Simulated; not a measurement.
**Geometry relaxation of CH$_{6}$Si**

CH$_{6}$Si, computed with RKS PBE0-D4/def2-TZVP.

Figures and captions count atoms from 1; the log counts them from 0 in places.

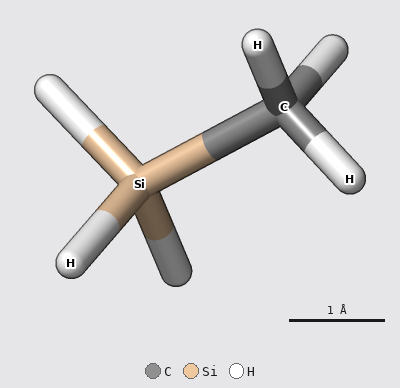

*The input geometry (stick view, seen at a tilt).*

**The input**
```yaml
crystal:
  periodic: [false, false, false]
  atoms:
    - {symbol: C, position_ang: [0.322872, 0.768213, 0.861531]}
    - {symbol: Si, position_ang: [0.058572, -0.990071, 0.301444]}
    - {symbol: H, position_ang: [1.011504, 0.800507, 1.708661]}
    - {symbol: H, position_ang: [-0.620819, 1.221992, 1.171595]}
    - {symbol: H, position_ang: [0.740278, 1.371455, 0.052872]}
    - {symbol: H, position_ang: [1.323588, -1.631482, -0.138159]}
    - {symbol: H, position_ang: [-0.876112, -1.025387, -0.872747]}
    - {symbol: H, position_ang: [-0.575477, -1.824585, 1.354095]}
basis:
  gaussian: {orbitals: def2-TZVP}
hamiltonian: {xc: pbe0, dispersion: d4}
relax: {f_tol: 0.005, max_steps: 200}
```

Machine: 4 threads of Arm Neoverse V1, 23 GiB of memory available, shared host.

Run as:
```bash
dft run in.yaml --threads 4 --pin off --events-out ev --progress --plain --max-ram 9574MiB
```

**The program's output**
```
Functional definition: PBE0
  name "PBE0"
  cite "Adamo & Barone, J. Chem. Phys. 110, 6158 (1999) doi:10.1063/1.478522"
  cite "Perdew, Burke & Ernzerhof, Phys. Rev. Lett. 77, 3865 (1996) doi:10.1103/PhysRevLett.77.3865"
  parent pbe
  parameter a = 0.25
  parameter kappa = 0.804
  parameter beta = 0.06672455060314922
  exchange = (1 - a)*pbe_x(kappa = kappa, mu = beta*pi^2/3) + a*exact_x
  correlation = pbe_c(beta = beta)
712 factors; their error is unknown
mean field evaluation 1: about -9003.5198 eV, gradient 4.6e1 eV
mean field evaluation 2: about -9001.7850 eV, gradient 4.9e1 eV
mean field evaluation 4: about -9008.2945 eV, gradient 5.5e-1 eV
mean field evaluation 8: about -9008.3230 eV, gradient 1.2e-2 eV
mean field -9008.32295289 eV, -331.0497624583 hartree, gradient 4.4e-5 eV, S^2 0.000000; 0 other end points of the search recorded, 0 dependent functions left out
the calculation of the forces begins
reference -9008.32298153 eV, -331.0497635108 hartree; 13, 13 occupied and 91, 91 virtual orbitals, 712 factors
relax step   1: F+E_penalty+E_count = -9008.40724166 eV  Δ(F+E_penalty+E_count) = +0.000e0 eV  max|allowed force component| = 4.220e-1 eV/Å  Δτ_max = 0.0000 Å  (21 SCF iters, accepted)
these checks for a lower state are left out or cut short: starts, cluster_reference, orbital_swaps, neighbouring_geometries, increment
712 factors; their error is unknown
mean field evaluation 16: about -9008.3303 eV, gradient 2.1e-1 eV
mean field -9008.33034173 eV, -331.0500339931 hartree, gradient 2.3e-5 eV, S^2 0.000000; 0 other end points of the search recorded, 0 dependent functions left out
the calculation of the forces begins
reference -9008.33037041 eV, -331.0500350468 hartree; 13, 13 occupied and 91, 91 virtual orbitals, 712 factors
relax step   2: F+E_penalty+E_count = -9008.41468520 eV  Δ(F+E_penalty+E_count) = -7.444e-3 eV  max|allowed force component| = 7.163e-2 eV/Å  Δτ_max = 0.0311 Å  (25 SCF iters, accepted)
these checks for a lower state are left out or cut short: starts, cluster_reference, orbital_swaps, neighbouring_geometries, increment
712 factors; their error is unknown
mean field -9008.33104216 eV, -331.0500597334 hartree, gradient 2.3e-5 eV, S^2 0.000000; 0 other end points of the search recorded, 0 dependent functions left out
the calculation of the forces begins
reference -9008.33107084 eV, -331.0500607873 hartree; 13, 13 occupied and 91, 91 virtual orbitals, 712 factors
relax step   3: F+E_penalty+E_count = -9008.41532484 eV  Δ(F+E_penalty+E_count) = -6.396e-4 eV  max|allowed force component| = 5.714e-2 eV/Å  Δτ_max = 0.0125 Å  (26 SCF iters, accepted)
these checks for a lower state are left out or cut short: starts, cluster_reference, orbital_swaps, neighbouring_geometries, increment
712 factors; their error is unknown
mean field evaluation 32: about -9008.3311 eV, gradient 2.4e-5 eV
mean field -9008.33113136 eV, -331.0500630113 hartree, gradient 2.4e-5 eV, S^2 0.000000; 0 other end points of the search recorded, 0 dependent functions left out
the calculation of the forces begins
reference -9008.33116004 eV, -331.0500640652 hartree; 13, 13 occupied and 91, 91 virtual orbitals, 712 factors
relax step   4: F+E_penalty+E_count = -9008.41543196 eV  Δ(F+E_penalty+E_count) = -1.071e-4 eV  max|allowed force component| = 1.484e-3 eV/Å  Δτ_max = 0.0022 Å  (19 SCF iters, accepted)
```

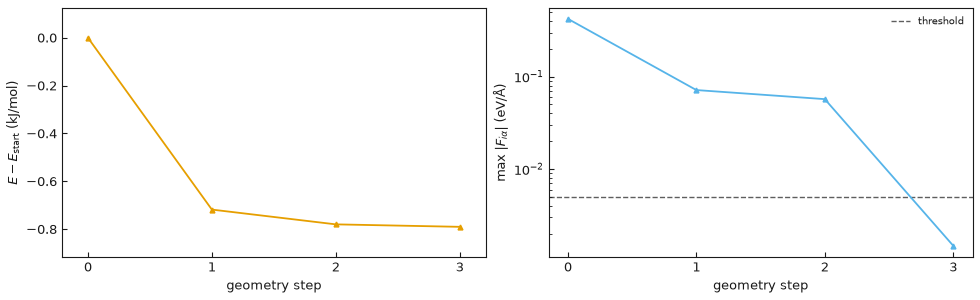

*Progress of the relaxation, step by step (the first geometry is step 0 here and step 1 in the log).*

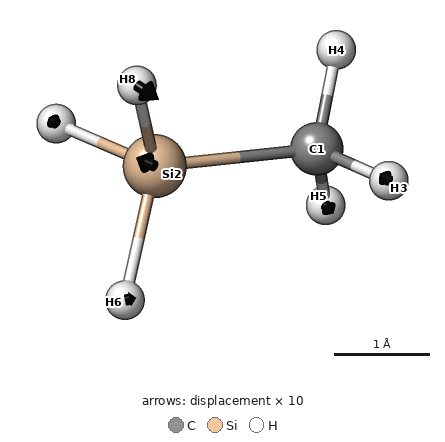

*The starting structure with the displacements as black arrows, magnified 10 times (ball-and-stick view, seen at a tilt). The two geometries are laid on each other by the best rigid fit.*

The largest move after the best rigid fit is that of H8, 0.030 Å. By element the largest moves are H 0.030 Å, Si 0.026 Å, C 0.005 Å. Among the contacts that change: Si2–H7 1.501 → 1.488 Å, C1–Si2 1.864 → 1.871 Å. Among the angles that change: H7–Si2–H8 106.0° → 108.2°. Over 3 geometry steps the energy falls by 0.79 kJ/mol. Largest force component: 0.42 eV/Å at the start, 0.0015 eV/Å at the end. (Atoms are counted from 1 in the order of the input.)

```
712 factors; their error is unknown
mean field -9008.33113136 eV, -331.0500630113 hartree, gradient 2.6e-5 eV, S^2 0.000000; 1 other end points of the search recorded, 0 dependent functions left out
the calculation of the forces begins
reference -9008.33116004 eV, -331.0500640652 hartree; 13, 13 occupied and 91, 91 virtual orbitals, 712 factors
Total energy: -9008.41546063 eV, -331.0531620549 hartree
Atom 0 at     0.320439     0.763766     0.859504 Å, force     0.000116     0.000432     0.000014 eV/Å
Atom 1 at     0.041116    -0.993679     0.282285 Å, force     0.000138    -0.000075     0.000078 eV/Å
Atom 2 at     1.003037     0.788326     1.711787 Å, force    -0.000106    -0.000907     0.000251 eV/Å
Atom 3 at    -0.620731     1.226080     1.165122 Å, force    -0.000504    -0.000831    -0.000491 eV/Å
Atom 4 at     0.752889     1.370456     0.060844 Å, force     0.000151    -0.001014    -0.000481 eV/Å
Atom 5 at     1.325380    -1.622625    -0.129876 Å, force    -0.001484     0.000996     0.000373 eV/Å
Atom 6 at    -0.886132    -1.024436    -0.881331 Å, force     0.000791     0.000311     0.001334 eV/Å
Atom 7 at    -0.551592    -1.817246     1.370958 Å, force     0.000899     0.001089    -0.001079 eV/Å
Dipole moment:     0.025875     0.162827     0.053475 e Å
```

**Trajectory as extended XYZ (Å, eV, eV/Å), 4 frames, from step=1 to step=4**
```
8
Properties=species:S:1:pos:R:3:forces:R:3 step=1 energy=-9008.40724
C     0.3229    0.7682    0.8615    0.0465   0.0215   0.0906
Si    0.0586   -0.9901    0.3014   -0.3705  -0.1187  -0.4220
H     1.0115    0.8005    1.7087    0.0086   0.0533  -0.0014
H    -0.6208    1.2220    1.1716   -0.0014  -0.0086   0.0021
H     0.7403    1.3715    0.0529    0.0218   0.0019   0.0070
H     1.3236   -1.6315   -0.1382    0.0845   0.0021   0.0732
H    -0.8761   -1.0254   -0.8727    0.1335   0.0441   0.1365
H    -0.5755   -1.8246    1.3541    0.0770   0.0044   0.1140
8
Properties=species:S:1:pos:R:3:forces:R:3 step=2 energy=-9008.41468
C     0.3217    0.7610    0.8606   -0.0142   0.0495   0.0018
Si    0.0394   -0.9918    0.2815   -0.0148  -0.0608  -0.0256
H     1.0100    0.7919    1.7082   -0.0036  -0.0160  -0.0090
H    -0.6201    1.2184    1.1710   -0.0015   0.0183   0.0036
H     0.7442    1.3665    0.0562    0.0078   0.0198   0.0023
H     1.3253   -1.6234   -0.1193    0.0022  -0.0046  -0.0265
H    -0.8847   -1.0166   -0.8906    0.0474  -0.0079   0.0716
H    -0.5515   -1.8153    1.3716   -0.0235   0.0017  -0.0182
8
Properties=species:S:1:pos:R:3:forces:R:3 step=3 energy=-9008.41532
C     0.3206    0.7651    0.8600   -0.0077  -0.0571  -0.0191
Si    0.0409   -0.9945    0.2821    0.0086   0.0548   0.0179
H     1.0046    0.7892    1.7106    0.0082   0.0009   0.0115
H    -0.6202    1.2260    1.1670   -0.0132   0.0076   0.0042
H     0.7511    1.3712    0.0604    0.0061   0.0088  -0.0097
H     1.3241   -1.6236   -0.1284    0.0204  -0.0070  -0.0065
H    -0.8843   -1.0252   -0.8815   -0.0134   0.0018  -0.0157
H    -0.5524   -1.8175    1.3690   -0.0090  -0.0097   0.0175
8
Properties=species:S:1:pos:R:3:forces:R:3 step=4 energy=-9008.41543
C     0.3204    0.7638    0.8595    0.0001   0.0004   0.0000
Si    0.0411   -0.9937    0.2823    0.0001  -0.0001   0.0001
H     1.0030    0.7883    1.7118   -0.0001  -0.0009   0.0003
H    -0.6207    1.2261    1.1651   -0.0005  -0.0008  -0.0005
H     0.7529    1.3705    0.0608    0.0002  -0.0010  -0.0005
H     1.3254   -1.6226   -0.1299   -0.0015   0.0010   0.0004
H    -0.8861   -1.0244   -0.8813    0.0008   0.0003   0.0013
H    -0.5516   -1.8172    1.3710    0.0009   0.0011  -0.0011
```

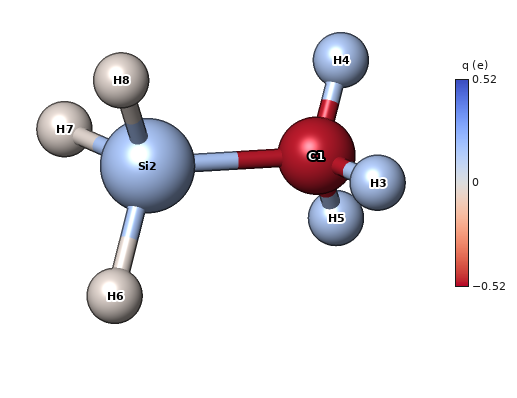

*Mulliken charges, as the colour of each atom (ball-and-stick view, seen at a tilt; atoms are numbered from 1 in the order of the input; Mulliken charges depend strongly on the basis).*

By element: C −0.50, Si +0.16 and H −0.03 to +0.14 e.

**Key numbers**

```tsv
quantity	value
outcome	converged
total energy	−9008.4155 eV
mean-field energy	−9008.3312 eV
dispersion energy	−0.0843 eV
SCF solution under orbital rotations	stable
largest force (length of the vector) at the end	0.002 eV/Å
dipole moment	0.83 D
wall time	3.5 s (CPU time 11 s)
peak memory	0.5 GiB
```
